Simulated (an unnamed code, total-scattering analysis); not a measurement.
# CaAl2O4: run and scatter

Aim: the structure of CaAl2O4 at 2200 K, and the X-ray and neutron patterns it would give.

Method: ab initio molecular dynamics with the unnamed code (PBE, plane waves, PAW set soft_1, Langevin thermostat, no spin, fixed volume). Composition: Ca 14.3, Al 28.6, O 57.1 atom %; 119 atoms. The average runs over 3.3 ps of 119 atoms, so shells between rare elements are rough. Mean temperature 2154 K, largest m.s.d. 2.45 Å², energy drift -21 meV an atom (last third less first, no steady trend), Langevin friction 2 ps⁻¹; the first quarter of the run is discarded. Start: last frame of a classical run of this cell at the same density and temperature. So short a stretch relaxes bonds and nearest shells but still remembers its start.

**What is measured.** Ca–O distance: 2.3 Å at 2193 K. Ca-O peak, x-ray, 50CaO-50Al2O3 (mol %) (synchrotron x-ray diffraction; “Configurational constraints on glass formation in the liquid calcium aluminate system”, 2019, arxiv:1909.07645). Al–O distance: 1.78 Å at 2193 K. Al-O first peak, x-ray, 50CaO-50Al2O3 (mol %) (synchrotron x-ray diffraction; “Configurational constraints on glass formation in the liquid calcium aluminate system”, 2019, arxiv:1909.07645). O around Al: 4.24 at 2193 K. O around Al, 50CaO-50Al2O3 (mol %) (synchrotron x-ray diffraction; “Configurational constraints on glass formation in the liquid calcium aluminate system”, 2019, arxiv:1909.07645). O around Ca: 5.5 at 2193 K. O around Ca, 50CaO-50Al2O3 (mol %) (synchrotron x-ray diffraction; “Configurational constraints on glass formation in the liquid calcium aluminate system”, 2019, arxiv:1909.07645).

## The run

The step of 1.5 fs has to resolve the fastest vibration, that of the lightest atoms and stiffest bonds. The volume is fixed, since the run is too short for a cell to find its own; the mean pressure then hints how far the functional is from its own density, with errors up to a few GPa from cell size, k-points and loose SCF steps (the program warns of the last). One k-point, Γ, is the usual economy for a cell of this size. Smeared occupations keep the forces smooth should levels come near the Fermi energy. A Langevin thermostat samples the right structure once equilibrated, but its friction lowers diffusion.

input.yaml:

```yaml
crystal:
  lattice:
    - [11.8222, 0.0, 0.0]
    - [0.0, 11.8222, 0.0]
    - [0.0, 0.0, 11.8222]
  atoms:
    - { symbol: Ca, position: [0.1891, 0.0046, 0.9022] }
    - { symbol: Ca, position: [0.3203, 0.4452, 0.4364] }
    - { symbol: Ca, position: [0.0514, 0.8371, 0.1986] }
    - { symbol: Ca, position: [0.3962, 0.9773, 0.6326] }
[... 113 atom lines left out ...]
    - { symbol: O, position: [0.3247, 0.0855, 0.4077] }
    - { symbol: O, position: [0.0106, 0.0465, 0.8572] }
kpoints:
  mp_grid: { grid: [1, 1, 1] }
scf:
  occupations: { method: fermi_dirac, width: 0.1896 }
hamiltonian:
  xc: pbe
  pseudopotentials: { kind: paw, paw: { folder: soft_1 } }
output:
  forces: true
  stress: true
md:
  timestep: 1.5
  n_steps: 2917
  ensemble: nvt_langevin
  temperature: 2200.0
  initial_velocities: maxwell_boltzmann
  seed: 7
  friction: 0.002
```

```console
$ dft run input.yaml --threads 16 --pin off --max-ram 32768MiB --backend cuda --events-out ev --progress --plain --runs-dir out --max-vram 52GiB
```

```text
Warning: md: disabling space-group detection — thermal motion breaks the input geometry's symmetry, so no spatial operation reduces the k-mesh or symmetrises the density; time reversal is kept, so that k and −k are [...]
Warning: output.stress: scf.convergence.dr2_threshold = 1e-7 eV (the SCF's general default) is looser than the 1.08e-8 eV advised for a printed stress (1e-10 eV for each atom of the cell: 119, of which 108 are counted). [...]
band count auto-derived: 476 (N_el = 680.0; filled up to band 340; 459 by the electrons, moments and atoms)
Engine: dft, aarch64-unknown-linux-gnu
Pseudopotential: Ca, paw, valence charge 10, recommended cutoff 420 eV (normal), soft_1/Ca.paw
Pseudopotential: Al, paw, valence charge 3, recommended cutoff 420 eV (normal), soft_1/Al.paw
Pseudopotential: O, paw, valence charge 6, recommended cutoff 420 eV (normal), soft_1/O.paw
Functional definition: PBE
Crystal: 119 atoms, lattice volume = 1652.323 Å³
Basis set: ecut = 420 eV, 32423 PW (Γ), exchange–correlation on 160×160×160 points (8 copies of the dense FFT grid, shifted against one another)
Bands: 476, of which v1, the nominal top of the filled ones, is band 340 counted from 1 (339 counted from 0)
k-points: 1
[... other set-up lines, SCF lines and steps between those shown are left out ...]
md step     0: t =     0.00 fs  T =  2181.5 K  F+E_penalty+E_count = -87871.01161839 eV  E_kin = 33.555896 eV  P_inst = 3.5188 GPa  (13 SCF iters)
md step     1: t =     1.50 fs  T =  2193.6 K  F+E_penalty+E_count = -87871.45701096 eV  E_kin = 33.742305 eV  P_inst = 3.4398 GPa  (11 SCF iters)
md step   116: t =   174.00 fs  T =  2155.3 K  F+E_penalty+E_count = -87873.15384563 eV  E_kin = 33.153168 eV  P_inst = 1.6987 GPa  (7 SCF iters)
md step   232: t =   348.00 fs  T =  2796.3 K  F+E_penalty+E_count = -87877.58200839 eV  E_kin = 43.012611 eV  P_inst = 1.6840 GPa  (7 SCF iters)
md step   348: t =   522.00 fs  T =  2427.0 K  F+E_penalty+E_count = -87878.34042738 eV  E_kin = 37.332086 eV  P_inst = 4.2203 GPa  (8 SCF iters)
md step   464: t =   696.00 fs  T =  2312.6 K  F+E_penalty+E_count = -87882.45055691 eV  E_kin = 35.572869 eV  P_inst = 1.3458 GPa  (7 SCF iters)
md step   696: t =  1044.00 fs  T =  2223.3 K  F+E_penalty+E_count = -87884.36575506 eV  E_kin = 34.197905 eV  P_inst = 3.0108 GPa  (7 SCF iters)
md step   928: t =  1392.00 fs  T =  2230.5 K  F+E_penalty+E_count = -87889.22080273 eV  E_kin = 34.310168 eV  P_inst = 1.0603 GPa  (7 SCF iters)
md step  1160: t =  1740.00 fs  T =  2168.3 K  F+E_penalty+E_count = -87880.85454461 eV  E_kin = 33.352911 eV  P_inst = 3.7872 GPa  (10 SCF iters)
md step  1392: t =  2088.00 fs  T =  1959.0 K  F+E_penalty+E_count = -87885.37252304 eV  E_kin = 30.133209 eV  P_inst = 1.8413 GPa  (8 SCF iters)
md step  1624: t =  2436.00 fs  T =  2068.4 K  F+E_penalty+E_count = -87883.86871138 eV  E_kin = 31.816611 eV  P_inst = 5.6114 GPa  (7 SCF iters)
md step  1856: t =  2784.00 fs  T =  2229.8 K  F+E_penalty+E_count = -87887.88588122 eV  E_kin = 34.298463 eV  P_inst = 2.5615 GPa  (7 SCF iters)
md step  2088: t =  3132.00 fs  T =  2295.5 K  F+E_penalty+E_count = -87888.70025518 eV  E_kin = 35.309847 eV  P_inst = 2.2057 GPa  (7 SCF iters)
md step  2320: t =  3480.00 fs  T =  1940.9 K  F+E_penalty+E_count = -87889.71153288 eV  E_kin = 29.855424 eV  P_inst = 3.1289 GPa  (10 SCF iters)
md step  2552: t =  3828.00 fs  T =  2263.9 K  F+E_penalty+E_count = -87887.02465529 eV  E_kin = 34.822568 eV  P_inst = 0.6235 GPa  (7 SCF iters)
md step  2784: t =  4176.00 fs  T =  2190.4 K  F+E_penalty+E_count = -87888.02117793 eV  E_kin = 33.692625 eV  P_inst = 2.9586 GPa  (7 SCF iters)
[... last step's energies and forces left out ...]
--- MD trajectory: 2917 steps, t = 0.0 → 4375.5 fs ---
  final state: T = 2148.7 K   F+E_penalty+E_count = -87886.99542960 eV   E_kin = 33.051490 eV
```

It took 24 min on 1 × NVIDIA GB200 with 16 threads of Arm Neoverse V2, on a shared host, peak memory 1.3 GiB.

## Analysis

The totals are in Faber–Ziman form. Below 4 Å⁻¹ the partials are summed on the cell's own reciprocal vectors (from 0.53 Å⁻¹) and folded with a Gaussian of σ = 0.12 Å⁻¹; above it they are transforms of g(r) out to 8.0 Å, tapered over the last 40 %. The fold lowers sharp peaks, and with so few vectors their positions are good to about 0.1 Å⁻¹. X-rays take neutral-atom form factors, neutrons coherent lengths (Ca 4.7, Al 3.449, O 5.8037 fm). G(r) = 4πrρ₀[g(r) − 1] carries the resolution of a Lorch-windowed transform up to 20 Å⁻¹. The patterns are simulated, not measured. The cell is small: beyond half the box only the part of each shell inside it is counted, and low-Q values rest on few vectors. It is averaged over 122 frames.

| T (K) | state | density (g/cm³) | first clear X-ray maximum (Å⁻¹) | its height (X-ray) | first clear neutron maximum (Å⁻¹) | its height (neutron) | Al–O (Å) | O around Al | Ca–O (Å) | O on one former (%) | held | D over the elements, rough (10⁻⁹ m²/s) |
| --- | --- | --- | --- | --- | --- | --- | --- | --- | --- | --- | --- | --- |
| 2200 | viscous | 2.700 | 2.18 | 1.04 | 2.67 | 1.26 | 1.76 | 4.24 | 2.26 | 14.7 | volume, 2.5 GPa mean | 0.32 to 0.68 |

X-ray S(Q):

```csv
Q (Å⁻¹),2200 K
0.8,0.01
1.1,0.09
1.4,0.24
1.7,0.57
2.0,0.85
2.3,0.99
2.6,0.88
2.9,0.84
3.2,0.84
3.5,0.93
3.8,1.09
4.1,1.21
4.4,1.25
4.7,1.16
5.0,1.01
5.3,0.90
5.6,0.88
5.9,0.91
6.2,0.95
6.5,0.97
6.8,0.98
7.1,1.01
7.4,1.03
7.7,1.04
8.0,1.05
8.3,1.05
8.6,1.03
8.9,1.00
```

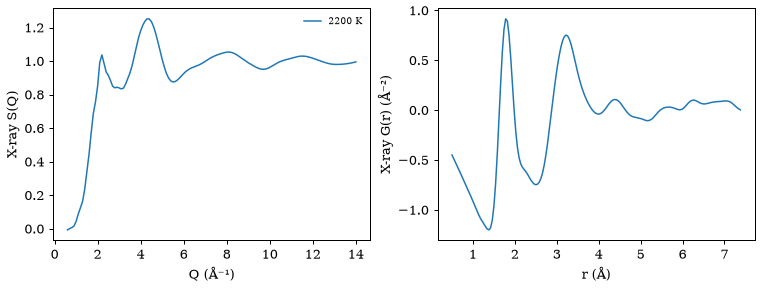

S(Q) and G(r) at each stop.

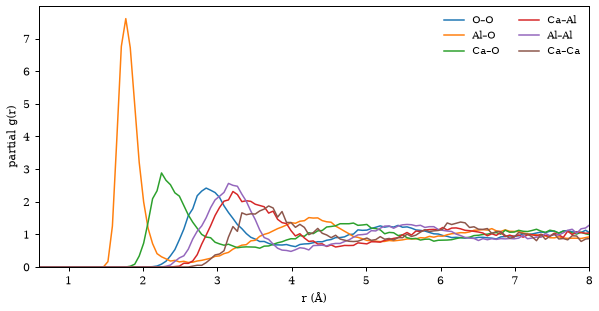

Partial pair functions at the last stop.

At 2200 K the maxima of S(Q), Q in Å⁻¹ (height), are X-ray: 2.18 (1.04), 4.34 (1.25), 8.08 (1.05); neutron: 2.67 (1.26), 4.67 (1.23), 7.46 (1.06). Its shells:

| pair | first peak (Å) | g there | first minimum (Å) | g there | neighbours | X-ray weight (f = Z) | neutron weight |
| --- | --- | --- | --- | --- | --- | --- | --- |
| Al–O | 1.76 | 7.6 | 2.62 | 0.15 | 4.2 O per Al, 2.1 Al per O | 0.27 | 0.26 |
| Ca–O | 2.26 | 2.8 | 3.54 | 0.61 | 7.2 O per Ca, 1.8 Ca per O | 0.21 | 0.18 |
| O–O | 2.85 | 2.4 | 4.02 | 0.66 | 10.6 | 0.17 | 0.44 |
| Al–Al | 3.15 | 2.5 | 3.96 | 0.52 | 5.4 | 0.11 | 0.04 |
| Ca–Al | 3.23 | 2.3 | 4.64 | 0.63 | 8.7 Al per Ca, 4.4 Ca per Al | 0.17 | 0.05 |
| Ca–Ca | 3.67 | 1.8 | 4.84 | 0.79 | 4.2 | 0.07 | 0.02 |

Bonded neighbours (only these pairs count: cutoffs Ca–O 3.54 Å, Al–O 2.62 Å): Ca: 5 4.3 %, 6 22 %, 7 35 %, 8 27 %, 9 10 %, 10 1.6 %; Al: 3 0.6 %, 4 75 %, 5 23 %, 6 1.2 %; O: 2 0.9 %, 3 26 %, 4 55 %, 5 16 %, 6 2.2 %. For Ca–O g doesn't fall to zero at the cutoff, so those shares hang on where it is put. Oxygen by network formers bound (Si, B, P, Ge and Al count): one 15 %, two 59 %, three or more 26 %. O–Al–O peak at 106°, Al–O–Al peak at 116° and O–Ca–O peak at 64°. These counts come from 15 frames.

**Reading.** The first Al–O shell holds 4.2 O at 1.76 Å. The first Ca–O shell holds 7.2 O at 2.26 Å, with no empty gap behind it. Anions around each cation, with the position of the first peak: Ca 7.2 (Ca–O 2.26 Å, to 3.54 Å, a soft count) and Al 4.2 (Al–O 1.76 Å, to 2.62 Å). The weights that differ most between the probes (X-ray, neutron): O–O 0.17 and 0.44, Ca–Al 0.17 and 0.05 and Al–Al 0.11 and 0.04. At 2.67 Å⁻¹ neutrons show a peak (1.26) where X-rays give 0.86: term by term, w(S − 1) with f = Z as a rough X-ray weight: O–O +0.69 against +0.26, Al–Al +0.05 against +0.15 and Ca–Ca -0.01 against -0.05 (neutron against X-ray).

| quantity | measured | this run |
| --- | --- | --- |
| Ca–O distance (Å) | 2.30 | 2.26 |
| Al–O distance (Å) | 1.78 | 1.76 |
| O around Al | 4.2 | 4.2 |
| O around Ca | 5.5 | 7.2 |

Ca–O distance: the run agrees with the measurement (largest miss 0.04, allowed 0.04). Al–O distance: the run agrees with the measurement (largest miss 0.02, allowed 0.04). O around Al: the run agrees with the measurement (largest miss 0.00, allowed 0.4). O around Ca: the minimum is shallow (counted to 3.54 Å), so the count follows the cutoff and decides nothing. Measured coordination numbers hang on where the integral is cut, by half a neighbour or more in dense liquids.

[Logs are printed without paths, hosts, clocks, repeated set-up lines and the standing remarks that a program may print on its own settings, such as how far it seeks lower states.]
